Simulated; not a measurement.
**Single-point calculation, with input and output: OsSi**

System: OsSi (8 atoms in the cell).
Method: DFT PBE, scalar-relativistic, plane waves, PAW, no spin polarisation.

The structure derives from an entry of the Crystallography Open Database. It belongs to a series of runs on one base structure; here: structure reported for this formula (P2_13, No. 198). Figures and captions count atoms from 1; the log counts them from 0 in places.

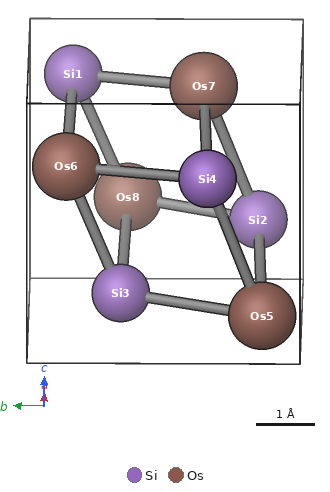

**Figure 1.** The input geometry (ball-and-stick view of the cell of the calculation, seen at an oblique angle; atoms are numbered from 1 in the order of the input).

### Input file
```yaml
crystal:
  lattice:
    - [4.729, 0.0, 0.0]
    - [0.0, 4.729, 0.0]
    - [0.0, 0.0, 4.729]
  atoms:
    - { symbol: Si, position: [0.84, 0.84, 0.84] }
    - { symbol: Si, position: [0.66, 0.16, 0.34] }
    - { symbol: Si, position: [0.34, 0.66, 0.16] }
    - { symbol: Si, position: [0.16, 0.34, 0.66] }
    - { symbol: Os, position: [0.14, 0.14, 0.14] }
    - { symbol: Os, position: [0.36, 0.86, 0.64] }
    - { symbol: Os, position: [0.64, 0.36, 0.86] }
    - { symbol: Os, position: [0.86, 0.64, 0.36] }
basis:
  ecutwfc: 420
kpoints:
  mp_grid: { grid: [4, 4, 4] }
hamiltonian:
  xc: pbe
scf:
  occupations: { method: gaussian, width: 0.1 }
  lower_state_search: "off"
output:
  forces: true
  stress: true
  eigenvalues: true
```

Launch command:
```bash
dft run input.yaml --threads 1 --pin off --max-ram 2560MiB --backend cpu --events-out ev --progress --plain --runs-dir out
```

### Output
```
Engine: dft, x86_64-unknown-linux-gnu
Pseudopotentials: kind: paw
Pseudopotential: Si, paw, valence charge 4, recommended cutoff 420 eV (normal), Si.paw
Pseudopotential: Os, paw, valence charge 16, recommended cutoff 420 eV (normal), Os.paw
Functional definition: PBE
  parameter kappa = 0.804
  parameter beta = 0.06672455060314922
  exchange = pbe_x(kappa = kappa, mu = beta*pi^2/3)
  correlation = pbe_c(beta = beta)
Crystal: 8 atoms, lattice volume = 105.757 Å³
Basis set: ecut = 420 eV, 2103 PW (Γ), exchange–correlation on 64×64×64 points (8 copies of the dense FFT grid, shifted against one another)
Bands: 48, of which v1, the nominal top of the filled ones, is band 40 counted from 1 (39 counted from 0)
Symmetry: 12 space group operations
Space group: P213 (ITA 198), of the structure as read, at distance tolerance 4.7e-5 Å
k-points: 11 of 64 (time reversal used)
Non-local potential: Si, projectors of the file, l = 0: 2, l = 1: 2, l = 2: 2
Non-local potential: Os, projectors of the file, l = 0: 3, l = 1: 2, l = 2: 2, l = 3: 1
PAW form: soft (Blöchl's): semilocal exchange-correlation on the pseudo side does not see the compensation charge
PAW one-centre angular grid: Si, 110 points (default); XC on 64 Gauss nodes
PAW one-centre angular grid: Os, 590 points (default); XC on 64 Gauss nodes
Initial density: superposition of atomic densities (neutral atoms: chi_scale 0, normalization atom), corrected by the library's trained network
Initial wavefunctions: pseudopotential atomic-orbital guess
Functional: x = pbe(κ = 0.804, μ = 0.2195149727645171), c = pbe(β = 0.06672455060314922)
SCF iter   1: F=—  HF=-48083.948456 eV  |F-HF|=—  |Δ(HF+E_count)|=         —  Δρ=9.02e-3  dr2=3.56e-2  ethr=1.77e-3  ⟨swp⟩=6.3  Hψ=2006  notcnv=0
preconditioner: auto → Resta (q_TF=auto, 2.604 Å⁻¹)  ε∞=12.8  [insulator: Δε(μ)=0.422 eV  Ē_g=7.290 eV  σ=0.100 eV  W_gap=1.00  n_scr=26 (ndim 8)  ℏωp=25.0 eV  f_vac=0.000  D(μ)=0.03/eV (n_scr^D=0)  ε∞_Penn≈12.8]
SCF iter   2: F=—  HF=-48083.945613 eV  |F-HF|=—  |Δ(HF+E_count)|=   2.84e-3  Δρ=5.00e-3  dr2=1.14e-2  ethr=4.45e-5  ⟨swp⟩=1.8  Hψ=636  notcnv=0
SCF iter   3: F=—  HF=-48083.944690 eV  |F-HF|=—  |Δ(HF+E_count)|=   9.23e-4  Δρ=4.47e-4  dr2=1.08e-4  ethr=1.42e-5  ⟨swp⟩=2.0  Hψ=760  notcnv=0
automatic band count: iteration 3 solves 47 bands in place of 48: the levels show a gap, and the empty bands left out lie too high to hold charge; the band table lists the bands solved (type scf.n_extra_bands for more)
SCF iter   4: F=—  HF=-48083.944662 eV  |F-HF|=—  |Δ(HF+E_count)|=   2.83e-5  Δρ=1.09e-4  dr2=8.42e-6  ethr=1.34e-7  ⟨swp⟩=2.1  Hψ=920  notcnv=0
SCF iter   5: F=—  HF=-48083.944749 eV  |F-HF|=—  |Δ(HF+E_count)|=   8.73e-5  Δρ=4.07e-5  dr2=1.22e-6  ethr=1.05e-8  ⟨swp⟩=2.4  Hψ=742  notcnv=0
SCF iter   6: F=-48083.944749 eV  HF=-48083.944749 eV  |F-HF|=1.54e-8  |Δ(HF+E_count)|=   1.51e-7  Δρ=8.69e-6  dr2=5.77e-8  ethr=1.25e-10  ⟨swp⟩=6.9  Hψ=2094  notcnv=0
SCF 1 converged in 6 iterations: F = -48083.944749 eV  dr2 = 5.77e-8
  greatest PAW one-centre occupation: 1.000 electrons in one spin orbital (limit 2), on the Os atom at site 6 (counted from 0), in its partial waves of l = 0
SCF converged after 6 iterations
Free energy (F): -48083.944749 eV
Harris-Foulkes:  -48083.944749 eV  (|F-HF|=1.54e-8)
Internal energy: -48083.944418 eV  (E = F + TS)
E sigma→0 (E₀):  -48083.944584 eV
Entropy (-TS):   -0.000331 eV (-0.041 meV/atom)
Fermi energy:    19.890989 eV
--- Per-component energies (eV) ---
  E_band       = -434.847182
  E_kinetic    = 2444.400046
  E_local      = -4934.805771  (includes V_loc(G=0)·N_el)
  E_nonlocal   = 88.919590
  E_hartree    = 2078.935760
  E_xc         = -1299.624520
  E_vxc        = -1339.523732  (∫ρ·V_xc dr)
  E_paw        = -38100.462059  (= ΣΔE_a)
  E_vpaw       = -851.710711  (= ΣTr[D̂ρ^β])
  E_aug_tail   = -0.000227  (compensation charges beyond the density's cutoff)
  E_ewald      = -8361.307237
  E_smearing   = -0.000331  (= −TS)
  E_closure    = 0.000000  (closes the sum)
  Σ components = -48083.944749   (vs F -48083.944749, Δ=0.00e0)
--- Forces (eV/Å), atoms counted from 1 ---
  atom   1  Si    -0.05395478    -0.05395478    -0.05395478
  atom   2  Si     0.05395478     0.05395478    -0.05395478
  atom   3  Si    -0.05395478     0.05395478     0.05395478
  atom   4  Si     0.05395478    -0.05395478     0.05395478
  atom   5  Os    -0.40689240    -0.40689240    -0.40689240
  atom   6  Os     0.40689240     0.40689240    -0.40689240
  atom   7  Os    -0.40689240     0.40689240     0.40689240
  atom   8  Os     0.40689240    -0.40689240     0.40689240
  max |Σ_I F_I| component: 1.67e-16 eV/Å
--- Stress (GPa, compression-positive) ---
        4.251221       0.000000      -0.000000
        0.000000       4.251221       0.000000
       -0.000000       0.000000       4.251221
  P = ⅓ Tr σ = 4.2512 GPa (42.512 kbar)
--- Band table (eV; the first three rows and the last of 11) ---
  k-point 0: bands = ["-66.3580", "-66.3317", "-66.3317", "-66.3317", "-26.0679", "-26.0679", "-26.0679", "-25.9035", "-25.9035", "-25.9035", "-25.8879", "-25.7463", "-25.7463", "-25.6797", "-25.6797", "-25.6797", "6.0146", "10.6151", "10.6151", "10.6151", "13.3557", "13.3557", "13.3557", "14.4416", "14.4416", "14.4416", "14.6559", "15.4818", "15.4818", "15.5676", "15.5676", "15.5676", "16.7187", "16.7187", "16.7187", "19.1716", "19.1716", "19.1716", "19.5824", "19.5824", "21.1098", "21.1098", "21.1098", "22.9576", "22.9576", "22.9576", "24.1510"]
  k-point 1: bands = ["-66.3551", "-66.3386", "-66.3307", "-66.3286", "-26.0945", "-26.0773", "-26.0187", "-25.9432", "-25.9284", "-25.9023", "-25.8363", "-25.7420", "-25.7252", "-25.6964", "-25.6922", "-25.6781", "6.5015", "9.4895", "10.7147", "11.1084", "12.5871", "13.4223", "13.8266", "13.9919", "14.0675", "14.8329", "15.3306", "15.3426", "15.4939", "15.6243", "15.7573", "15.9253", "16.4944", "16.7324", "17.2430", "18.2336", "18.8175", "19.2971", "19.5759", "19.6748", "20.4578", "20.7058", "21.6311", "22.4872", "22.8226", "23.3265", "23.7077"]
  k-point 2: bands = ["-66.3475", "-66.3475", "-66.3289", "-66.3289", "-26.0936", "-26.0936", "-25.9688", "-25.9688", "-25.9368", "-25.9368", "-25.7677", "-25.7677", "-25.7074", "-25.7074", "-25.6938", "-25.6938", "7.8289", "7.8289", "10.9838", "10.9838", "12.7490", "12.7490", "14.1116", "14.1116", "14.6664", "14.6664", "15.1917", "15.1917", "15.6853", "15.6853", "15.9660", "15.9660", "16.7772", "16.7772", "17.3551", "17.3551", "18.8826", "18.8826", "19.6922", "19.6922", "20.0820", "20.0820", "22.0816", "22.0816", "22.7229", "22.7229", "23.7873"]
  k-point 10: bands = ["-66.3382", "-66.3382", "-66.3382", "-66.3382", "-26.0526", "-26.0526", "-26.0526", "-26.0526", "-25.8547", "-25.8547", "-25.8547", "-25.8547", "-25.6780", "-25.6780", "-25.6780", "-25.6780", "10.0215", "10.0215", "10.0215", "10.0215", "12.2025", "12.2025", "12.2025", "12.2025", "14.9877", "14.9877", "14.9877", "14.9877", "15.2360", "15.2360", "15.2360", "15.2360", "18.1225", "18.1225", "18.1225", "18.1225", "18.5727", "18.5727", "18.5727", "18.5727", "20.4894", "20.4894", "20.4894", "20.4894", "23.5421", "23.5421", "23.5421"]
```

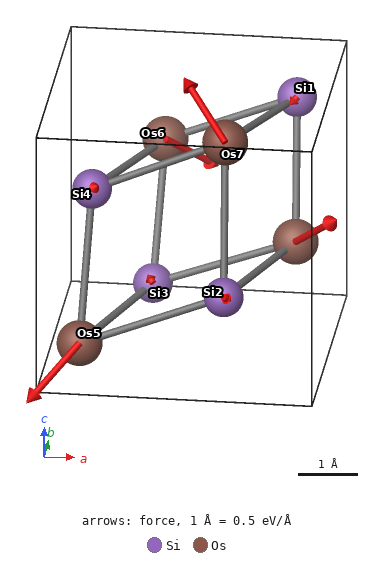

**Figure 2.** Forces on the atoms as red arrows (ball-and-stick view of the cell of the calculation, seen at an oblique angle; atoms are numbered from 1 in the order of the input). The largest act on all 4 Os atoms (0.70 eV/Å). The geometry is not a stationary point of this energy.

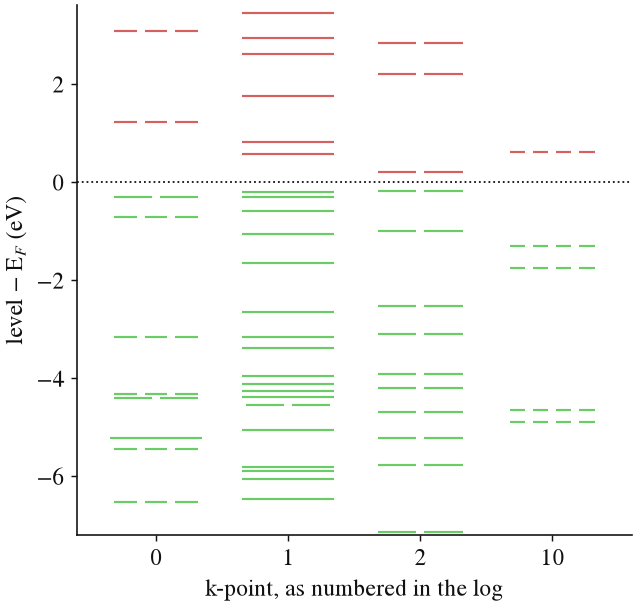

**Figure 3.** Kohn–Sham levels near the Fermi level (dotted) at the few k-points that the log prints; levels within 0.02 eV of each other stand side by side. Among these points the highest filled and lowest empty levels are 0.39 eV apart, which is the gap on the mesh.

### Results in brief

- outcome: converged
- space group (tolerance 0.01 Å): P2₁3 (198)
- electrons treated: 80
- free energy: −48083.9447 eV
- Fermi energy: 19.891 eV
- gap on the k-point mesh: 0.39 eV
- pressure: 4.25 GPa
- largest force (length of the vector): 0.705 eV/Å
- hardware: 1 thread of Intel Xeon @ 2.50GHz (Skylake/Cascade Lake), 192 GiB of memory available, shared host
- wall time: 5.7 s
- peak memory: 0.38 GiB

Spin–orbit coupling is left out, which matters for Os.
